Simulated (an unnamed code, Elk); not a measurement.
**Polarisability and absorbance of two-dimensional TiTe2 (model structure)**

Aim: how much light one layer of TiTe2 (model structure) absorbs, and at which energies. The cell was made here by substitution or stacking, whether or not such a phase is known. The cell is first relaxed with the unnamed code.

Program: Elk 11.2.3 (patched build). Level of theory: DFT, LDA, all-electron APW+lo, Dirac cores, scalar-relativistic bands, independent-particle optical response without local fields. Results are calculated unless marked as measured.

## Step 1: The structure

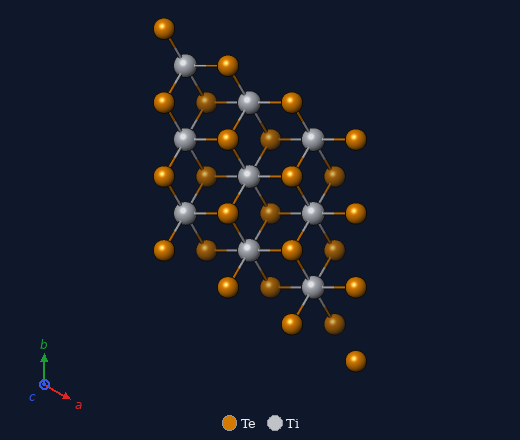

The cell as given, from above (tellurium orange, titanium light grey). 3×3×1 cells are drawn. Bonds to atoms that aren't drawn are left out. Some periodic images of atoms are drawn too.

The cell holds 3 atoms: 2 Te and 1 Ti. Its edges and angles: a = 3.822 Å, b = 3.822 Å, c = 30.425 Å, α = 90.0°, β = 90.0°, γ = 120.0°. All Se replaced by Te in a single layer of TiSe2. Vacuum lies along c. The height across the vacuum is the one that the program set for its solve, not the one typed.

## Step 2: Relaxation

Spectra hang on bond lengths, so the cell is first brought to its minimum.

This step: DFT, LDA, plane-wave PAW, default files, scalar-relativistic, relaxation (unnamed code).

input.yaml

```yaml
crystal:
  lattice:
    - [3.8224160001, 0.0, 0.0]
    - [-1.911208, 3.3103093599, 0.0]
    - [0.0, 0.0, 19.0644416]
  atoms:
    - { symbol: Te, position: [0.0, 0.0, 0.58688063] }
    - { symbol: Te, position: [0.6666666667, 0.3333333333, 0.41311937] }
    - { symbol: Ti, position: [0.3333333333, 0.6666666667, 0.5] }
  periodic: [true, true, false]
kpoints:
  mp_grid: { grid: [7, 7, 1] }
scf:
  occupations: { method: fermi_dirac, width: 0.05 }
hamiltonian:
  xc: lda
output:
  forces: true
  stress: true
relax:
  f_tol: 0.02
  max_steps: 50
  cell: {}
```

The run is started by

```console
$ dft run input.yaml --threads 2 --pin off --max-ram 5120MiB --backend cpu --events-out ev --progress --plain --runs-dir out
```

Numbers of over 12 decimals in the logs are rounded to 6 here.

Output:

```text
Warning: crystal.periodic: the lattice vector that does not repeat stood 0.000° off the slab's normal, 19.064 Å along it as the deck builds it. The run solves the slab on a vector along the normal, 30.425 Å long, with every atom where it was (on the deck's vector they left 15.75 Å outside them, and the widest stretch free of ions among them is 1.66 Å). A fractional position that the run reports is one of the run's ce [...]
crystal.periodic: the lattice vector that does not repeat stood 0.000° off the slab's normal, 19.064 Å along it as the deck builds it. The run solves the slab on a vector along the normal, 30.425 Å long, with every atom where it was (on the deck's vector they left 15.75 Å outside them, and the widest stretch free of ions among them is 1.66 Å). A fractional position that the run reports is one of the run's cell, which [...]
Engine: dft, aarch64-unknown-linux-gnu
Pseudopotentials: kind: paw
Pseudopotential: Te, paw, valence charge 16, recommended cutoff 420 eV (normal), Te.paw
Pseudopotential: Ti, paw, valence charge 12, recommended cutoff 420 eV (normal), Ti.paw
Functional definition: SPW92
  exchange = slater_x
  correlation = pw_c
Crystal: 3 atoms, lattice volume = 384.983 Å³
Basis set: ecut = 420 eV, 7517 PW (Γ)
Bands: 27, of which v1, the nominal top of the filled ones, is band 22 counted from 1 (21 counted from 0)
Symmetry: 12 space group operations
Space group: P-3m1 (ITA 164), of the structure as read, at distance tolerance 7.3e-5 Å
k-points: 8 of 49
Non-local potential: Te, projectors of the file, l = 0: 2, l = 1: 2, l = 2: 2, l = 3: 2
Non-local potential: Ti, projectors of the file, l = 0: 3, l = 1: 2, l = 2: 3, l = 3: 1
PAW form: soft (Blöchl's): semilocal exchange-correlation on the pseudo side does not see the compensation charge
PAW frozen core: Te, regenerated for the run's functional, and the local potential with it (the file was generated under x = pbe(κ = 0.804, μ = 0.219515), c = pbe(β = 0.066725))
PAW frozen core: Ti, regenerated for the run's functional, and the local potential with it (the file was generated under x = pbe(κ = 0.804, μ = 0.219515), c = pbe(β = 0.066725))
PAW one-centre angular grid: Te, 590 points (default); XC on 64 Gauss nodes
PAW one-centre angular grid: Ti, 590 points (default); XC on 64 Gauss nodes
Initial density: superposition of atomic densities (neutral atoms: chi_scale 0, normalization atom), corrected by the library's trained network
Initial wavefunctions: pseudopotential atomic-orbital guess
Functional: x = slater, c = lda
SCF iter   1: F=—  HF=-16106.525210 eV  |F-HF|=—  |Δ(HF+E_count)|=         —  Δρ=3.55e-3  dr2=5.46e-2  ethr=1.77e-3  ⟨swp⟩=12.6  Hψ=1388  notcnv=0
preconditioner: auto → LDOS  [insulator: Δε(μ)=0.215 eV  Ē_g=6.141 eV  σ=0.050 eV  W_gap=0.64  n_scr=24 (ndim 8)  ℏωp=7.6 eV  f_vac=0.756  D(μ)=1.35/eV (n_scr^D=6)  ε∞_Penn≈2.5  β→1.0]
SCF iter   2: F=—  HF=-16106.526114 eV  |F-HF|=—  |Δ(HF+E_count)|=   9.04e-4  Δρ=3.71e-3  dr2=9.15e-2  ethr=1.24e-4  ⟨swp⟩=4.2  Hψ=590  notcnv=0
SCF iter   3: F=—  HF=-16106.516538 eV  |F-HF|=—  |Δ(HF+E_count)|=   9.58e-3  Δρ=6.78e-4  dr2=3.56e-3  ethr=1.24e-4  ⟨swp⟩=2.6  Hψ=327  notcnv=0
SCF iter   4: F=—  HF=-16106.516125 eV  |F-HF|=—  |Δ(HF+E_count)|=   4.12e-4  Δρ=1.08e-4  dr2=4.13e-5  ethr=8.08e-6  ⟨swp⟩=2.9  Hψ=325  notcnv=0
SCF iter   5: F=—  HF=-16106.516166 eV  |F-HF|=—  |Δ(HF+E_count)|=   4.04e-5  Δρ=1.98e-5  dr2=1.44e-6  ethr=9.38e-8  ⟨swp⟩=3.6  Hψ=505  notcnv=0
SCF iter   6: F=—  HF=-16106.516167 eV  |F-HF|=—  |Δ(HF+E_count)|=   1.05e-6  Δρ=8.98e-6  dr2=8.22e-7  ethr=3.27e-9  ⟨swp⟩=3.0  Hψ=441  notcnv=0
SCF iter   7: F=-16106.516167 eV  HF=-16106.516167 eV  |F-HF|=4.33e-9  |Δ(HF+E_count)|=   4.69e-8  Δρ=2.77e-6  dr2=2.46e-8  ethr=2.27e-10  ⟨swp⟩=5.2  Hψ=1163  notcnv=0
SCF 1 converged in 7 iterations: F = -16106.516167 eV  dr2 = 2.46e-8
  greatest PAW one-centre occupation: 0.999 electrons in one spin orbital (limit 2), on the Te atom at site 1 (counted from 0), in its partial waves of l = 2
relax step   1: F+E_penalty+E_count = -16106.51616689 eV  Δ(F+E_penalty+E_count) = +0.000e0 eV  max|allowed force component| = 1.257e-1 eV/Å  Δτ_max = 0.0000 Å  P = -2.898 N/m  Ω = 384.983 Å³  fix = [c, alpha, beta]  reactions: c +0.000 N/m  (7 SCF iters, dr2 threshold 1.00e-7 eV, accepted)
Crystal: 3 atoms, lattice volume = 360.227 Å³
Basis set: ecut = 420 eV, 7085 PW (Γ)
Initial density: handed on by an earlier stage of this run
Initial wavefunctions: those handed on with the density
iter 1 solved again at ethr=3.45e-4 eV; its pass at ethr=3.10e-3 eV (dr2=1.52e-1 eV) is discarded
SCF iter   1: F=—  HF=-16106.627812 eV  |F-HF|=—  |Δ(HF+E_count)|=         —  Δρ=3.56e-3  dr2=1.54e-1  ethr=3.45e-4  ⟨swp⟩=2.0  Hψ=1554  notcnv=0
preconditioner: auto → LDOS  [metal: Δε(μ)=0.134 eV  Ē_g=6.244 eV  σ=0.050 eV  W_gap=0.47  n_scr=18 (ndim 8)  ℏωp=7.8 eV  f_vac=0.751  D(μ)=2.56/eV (n_scr^D=10)  β→1.0]
SCF iter   2: F=—  HF=-16106.617328 eV  |F-HF|=—  |Δ(HF+E_count)|=   1.05e-2  Δρ=1.86e-3  dr2=4.61e-2  ethr=3.45e-4  ⟨swp⟩=3.8  Hψ=399  notcnv=0
SCF iter   3: F=—  HF=-16106.611244 eV  |F-HF|=—  |Δ(HF+E_count)|=   6.08e-3  Δρ=5.62e-4  dr2=3.02e-3  ethr=1.05e-4  ⟨swp⟩=4.1  Hψ=514  notcnv=0
SCF iter   4: F=—  HF=-16106.610785 eV  |F-HF|=—  |Δ(HF+E_count)|=   4.60e-4  Δρ=1.98e-4  dr2=1.96e-4  ethr=6.87e-6  ⟨swp⟩=3.0  Hψ=438  notcnv=0
SCF iter   5: F=—  HF=-16106.610833 eV  |F-HF|=—  |Δ(HF+E_count)|=   4.82e-5  Δρ=3.53e-5  dr2=5.07e-6  ethr=4.45e-7  ⟨swp⟩=3.4  Hψ=405  notcnv=0
SCF iter   6: F=-16106.610839 eV  HF=-16106.610839 eV  |F-HF|=1.09e-7  |Δ(HF+E_count)|=   5.90e-6  Δρ=8.45e-6  dr2=2.79e-7  ethr=6.82e-10  ⟨swp⟩=6.0  Hψ=1221  notcnv=0
SCF 2 converged in 6 iterations: F = -16106.610839 eV  dr2 = 2.79e-7
relax step   2: F+E_penalty+E_count = -16106.61083888 eV  Δ(F+E_penalty+E_count) = -9.467e-2 eV  max|allowed force component| = 1.445e-1 eV/Å  Δτ_max = 0.0319 Å  P = -0.728 N/m  Ω = 360.227 Å³  energy of the carried Pulay correction = +1.286e-3 eV  fix = [c, alpha, beta]  reactions: c -0.000 N/m  (6 SCF iters, dr2 threshold 3.00e-7 eV, accepted)
Crystal: 3 atoms, lattice volume = 338.108 Å³
Basis set: ecut = 420 eV, 6467 PW (Γ)
iter 1 solved again at ethr=8.02e-5 eV; its pass at ethr=3.10e-3 eV (dr2=3.53e-2 eV) is discarded
SCF iter   1: F=—  HF=-16106.619637 eV  |F-HF|=—  |Δ(HF+E_count)|=         —  Δρ=2.60e-3  dr2=3.60e-2  ethr=8.02e-5  ⟨swp⟩=3.0  Hψ=1622  notcnv=0
preconditioner: auto → LDOS  [insulator: Δε(μ)=0.197 eV  Ē_g=6.427 eV  σ=0.050 eV  W_gap=0.60  n_scr=18 (ndim 8)  ℏωp=8.1 eV  f_vac=0.743  D(μ)=1.50/eV (n_scr^D=8)  ε∞_Penn≈2.6  β→1.0]
SCF iter   2: F=—  HF=-16106.621568 eV  |F-HF|=—  |Δ(HF+E_count)|=   1.93e-3  Δρ=2.06e-3  dr2=5.96e-2  ethr=8.02e-5  ⟨swp⟩=3.2  Hψ=487  notcnv=0
SCF iter   3: F=—  HF=-16106.613784 eV  |F-HF|=—  |Δ(HF+E_count)|=   7.78e-3  Δρ=4.00e-4  dr2=1.94e-3  ethr=8.02e-5  ⟨swp⟩=3.2  Hψ=478  notcnv=0
SCF iter   4: F=—  HF=-16106.613574 eV  |F-HF|=—  |Δ(HF+E_count)|=   2.10e-4  Δρ=9.01e-5  dr2=2.25e-5  ethr=4.41e-6  ⟨swp⟩=3.2  Hψ=362  notcnv=0
SCF iter   5: F=—  HF=-16106.613619 eV  |F-HF|=—  |Δ(HF+E_count)|=   4.52e-5  Δρ=1.99e-5  dr2=8.49e-7  ethr=5.11e-8  ⟨swp⟩=3.6  Hψ=463  notcnv=0
SCF iter   6: F=-16106.613621 eV  HF=-16106.613621 eV  |F-HF|=1.41e-7  |Δ(HF+E_count)|=   1.83e-6  Δρ=7.06e-6  dr2=1.53e-7  ethr=6.82e-10  ⟨swp⟩=7.6  Hψ=960  notcnv=0
SCF 3 converged in 6 iterations: F = -16106.613621 eV  dr2 = 1.53e-7
relax step   3: F+E_penalty+E_count = -16106.61362120 eV  Δ(F+E_penalty+E_count) = -2.782e-3 eV  max|allowed force component| = 3.448e-1 eV/Å  Δτ_max = 0.1090 Å  P = +0.076 N/m  Ω = 338.108 Å³  energy of the carried Pulay correction = +2.509e-3 eV  fix = [c, alpha, beta]  reactions: c +0.000 N/m  (6 SCF iters, dr2 threshold 3.00e-7 eV, accepted)
[...]
relax step   4: F+E_penalty+E_count = -16106.63145403 eV  Δ(F+E_penalty+E_count) = -1.783e-2 eV  max|allowed force component| = 3.752e-2 eV/Å  Δτ_max = 0.0636 Å  P = -0.104 N/m  Ω = 347.810 Å³  energy of the carried Pulay correction = +1.963e-3 eV  fix = [c, alpha, beta]  reactions: c -0.000 N/m  (6 SCF iters, dr2 threshold 3.00e-7 eV, accepted)
[...]
relax step   5: F+E_penalty+E_count = -16106.63214212 eV  Δ(F+E_penalty+E_count) = -6.881e-4 eV  max|allowed force component| = 1.964e-3 eV/Å  Δτ_max = 0.0088 Å  P = -0.003 N/m  Ω = 345.796 Å³  energy of the carried Pulay correction = +2.075e-3 eV  fix = [c, alpha, beta]  reactions: c -0.000 N/m  (5 SCF iters, dr2 threshold 8.80e-8 eV, accepted)
Initial wavefunctions: pseudopotential atomic-orbital guess (no wavefunctions were taken with the density)
iter 1 solved again at ethr=6.58e-7 eV; its pass at ethr=3.10e-3 eV (dr2=2.90e-4 eV) is discarded
SCF iter   1: F=—  HF=-16106.630491 eV  |F-HF|=—  |Δ(HF+E_count)|=         —  Δρ=4.90e-5  dr2=1.26e-6  ethr=6.58e-7  ⟨swp⟩=5.2  Hψ=2140  notcnv=0
preconditioner: auto → LDOS  [insulator: Δε(μ)=0.221 eV  Ē_g=6.442 eV  σ=0.050 eV  W_gap=0.73  n_scr=18 (ndim 8)  ℏωp=8.0 eV  f_vac=0.749  D(μ)=1.67/eV (n_scr^D=8)  ε∞_Penn≈2.5  β→1.0]
SCF iter   2: F=—  HF=-16106.630538 eV  |F-HF|=—  |Δ(HF+E_count)|=   4.69e-5  Δρ=2.01e-5  dr2=2.41e-6  ethr=2.86e-9  ⟨swp⟩=4.0  Hψ=523  notcnv=0
SCF iter   3: F=—  HF=-16106.630537 eV  |F-HF|=—  |Δ(HF+E_count)|=   6.67e-7  Δρ=7.56e-6  dr2=4.22e-7  ethr=2.86e-9  ⟨swp⟩=2.5  Hψ=408  notcnv=0
SCF iter   4: F=—  HF=-16106.630537 eV  |F-HF|=—  |Δ(HF+E_count)|=   1.08e-7  Δρ=1.15e-6  dr2=4.28e-9  ethr=9.60e-10  ⟨swp⟩=2.6  Hψ=311  notcnv=0
SCF iter   5: F=—  HF=-16106.630538 eV  |F-HF|=—  |Δ(HF+E_count)|=   7.11e-9  Δρ=3.85e-7  dr2=1.20e-9  ethr=9.72e-12  ⟨swp⟩=4.1  Hψ=565  notcnv=0
SCF iter   6: F=—  HF=-16106.630538 eV  |F-HF|=—  |Δ(HF+E_count)|=   1.52e-9  Δρ=1.67e-7  dr2=9.17e-11  ethr=2.73e-12  ⟨swp⟩=3.1  Hψ=443  notcnv=0
SCF iter   7: F=-16106.630538 eV  HF=-16106.630538 eV  |F-HF|=8.00e-11  |Δ(HF+E_count)|=  2.33e-10  Δρ=4.14e-8  dr2=7.55e-12  ethr=1.00e-12  ⟨swp⟩=10.1  Hψ=1262  notcnv=0
SCF 6 converged in 7 iterations: F = -16106.630538 eV  dr2 = 7.55e-12
relax step   6: F+E_penalty+E_count = -16106.63053751 eV  Δ(F+E_penalty+E_count) = +1.605e-3 eV  max|allowed force component| = 2.103e-3 eV/Å  Δτ_max = 0.0000 Å  P = -0.014 N/m  Ω = 345.796 Å³  fix = [c, alpha, beta]  reactions: c -0.000 N/m  stress off target by 1.41e-2 N/m on what of the cell is left free  SCF on the basis re-selected at this cell (its energy is not comparable with the rows above)  (7 SCF iters)
basis re-selected at this cell: Δ(F+E_penalty+E_count) = +1.605e-3 eV, ΔP = -0.011 N/m vs the last step (what re-selecting the basis moved, of the pressure what is left beyond the Pulay correction that the steps carried, after the strain that the cell walked since its last selection, with what the two solves' SCF thresholds leave and, on support functions, any second-order correction that the steps lacked; it is no measure of the basis error at this ecutwfc). The dense FFT grid was sized anew with the basis: this SCF ran on 25×25×216 points, the steps before it on 27×27×216, so part of this shift can come from that change (see relax.cell in the input reference). [rest of the remark cut]
SCF converged after 7 iterations
Free energy (F): -16106.630538 eV
Harris-Foulkes:  -16106.630538 eV  (|F-HF|=8.00e-11)
Internal energy: -16106.616609 eV  (E = F + TS)
E sigma→0 (E₀):  -16106.623573 eV
Entropy (-TS):   -0.013929 eV (-4.643 meV/atom)
Fermi energy:    -5.072712 eV
--- Per-component energies (eV) ---
  E_band       = -1333.110437
  E_kinetic    = 638.036731
  E_local      = -92583.124233  (includes V_loc(G=0)·N_el)
  E_nonlocal   = -596.869280
  E_hartree    = 46239.611923
  E_xc         = -345.588973
  E_vxc        = -332.967971  (∫ρ·V_xc dr)
  E_paw        = -10019.566894  (= ΣΔE_a)
  E_vpaw       = -937.408827  (= ΣTr[D̂ρ^β])
  E_aug_tail   = -0.000327  (compensation charges beyond the density's cutoff)
  E_ewald      = 40559.201172
  E_core_change = 1.683273  (= ΣΔE_core)
  E_smearing   = -0.013929  (= −TS)
  E_closure    = 0.000000  (closes the sum)
  Σ components = -16106.630538   (vs F -16106.630538, Δ=0.00e0)
--- Forces (eV/Å), atoms counted from 1 ---
  atom   1  Te    -0.00000000     0.00000000     0.00210295
  atom   2  Te     0.00000000    -0.00000000    -0.00210295
  atom   3  Ti     0.00000000     0.00000000     0.00000000
  max |Σ_I F_I| component: 1.16e-18 eV/Å
--- 2D stress c σ (N/m, compression-positive) ---
       -0.014095       0.000000       0.000000
        0.000000      -0.014095      -0.000000
        0.000000      -0.000000      -0.000000
  P = ½ c Tr σ = -0.0141 N/m
--- Relaxed structure (5 steps of the walk, 5 accepted, 1 SCFs on fresh bases) ---
  F+E_penalty+E_count = -16106.63053751 eV   max|allowed force component| = 2.103e-3 eV/Å   (the final SCF, on the basis selected at the relaxed cell)
  cell:  # Å, volume = 345.7960 Å³
    - [3.622656, -2.735888779133689e-11, 0]
    - [-1.811328, 3.137312, 0]
    - [0, 0, 30.425323]
  atoms:
    - { symbol: Te, position: [0, 0, 0.370570] }
    - { symbol: Te, position: [0.666667, 0.333333, 0.256028] }
    - { symbol: Ti, position: [0.333333, 0.666667, 0.313299] }
```

Wall time 38 s (2 threads of Arm Neoverse N1, shared host); peak memory 0.54 GiB; 72 s of CPU time.

With the open boundary the program solves in a cell lengthened to 30.4 Å along the normal; volumes below are of that cell.

The steps of the relaxation:

```csv
step,energy less that of the first step (eV),largest force component (eV/Å),volume (Å³)
1,0.0000,0.1257,384.98
2,-0.0947,0.1445,360.23
3,-0.0975,0.3448,338.11
4,-0.1153,0.0375,347.81
5,-0.1160,0.0020,345.80
6*,-0.1144,0.0021,345.80
```

Relaxation steps marked * repeat the geometry before them on a plane-wave basis chosen anew for their cell, so energy and pressure can jump there.

Forces are held to the 12 operations that the run works with; a distortion that breaks them can't arise in this run.

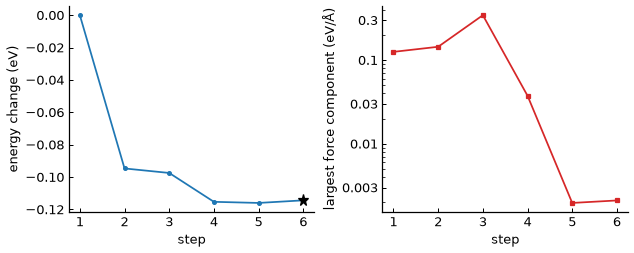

Energy and largest force along the relaxation. Stars mark steps on a basis chosen anew.

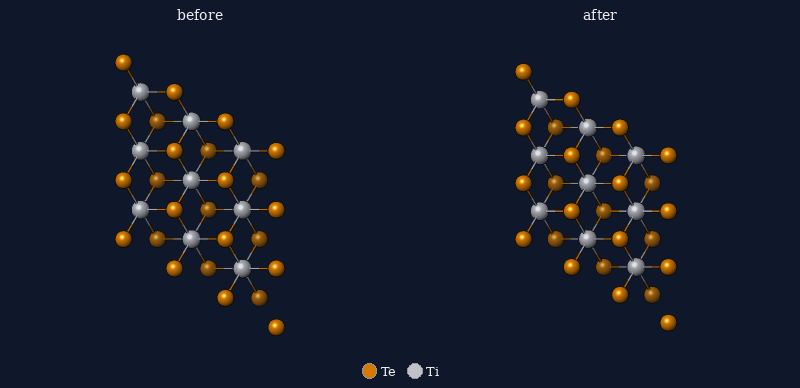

Before and after, at one scale. Bonds to atoms that aren't drawn are left out.

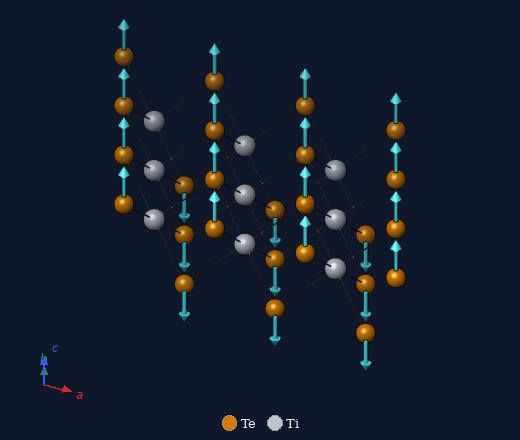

Displacements in the relaxation, exaggerated, measured against the changing cell; the longest in the cell stands for 0.09 Å. Bonds to atoms that aren't drawn are left out. 3×3×1 cells are drawn. Some periodic images of atoms are drawn too.

```csv
cell as run,before,after,change
a (Å),3.822,3.623,-5.2 %
b (Å),3.822,3.623,-5.2 %
```

The atoms that moved most (Å, along periodic axes as changes of fractional coordinates times the final cell, across vacuum about the mean position):

| atom | dx | dy | dz | length |
| --- | --- | --- | --- | --- |
| Te1 | 0.000 | 0.000 | 0.086 | 0.086 |
| Te2 | 0.000 | 0.000 | -0.086 | 0.086 |

The relaxed structure:

```xyz
3
Lattice="3.6227 0.0000 0.0000 -1.8113 3.1373 0.0000 0.0000 0.0000 30.4253" Properties=species:S:1:pos:R:3
Te    0.0000    0.0000   11.2747
Te    1.8113    1.0458    7.7897
Ti    0.0000    2.0915    9.5322
```

The relaxation ends with a largest force component of 0.0021 eV/Å.

[end of part 1 of 2]

[Machine, clock and banner lines and Python warnings are left out of the logs.]

[Logs are printed without paths, hosts, clocks, repeated set-up lines and the standing remarks that a program may print on its own settings, such as how far it seeks lower states.]

[Hosts, paths, dates, database ids (printed as entryN), source tags and the programs' standing remarks are cut or masked in the printed files.]
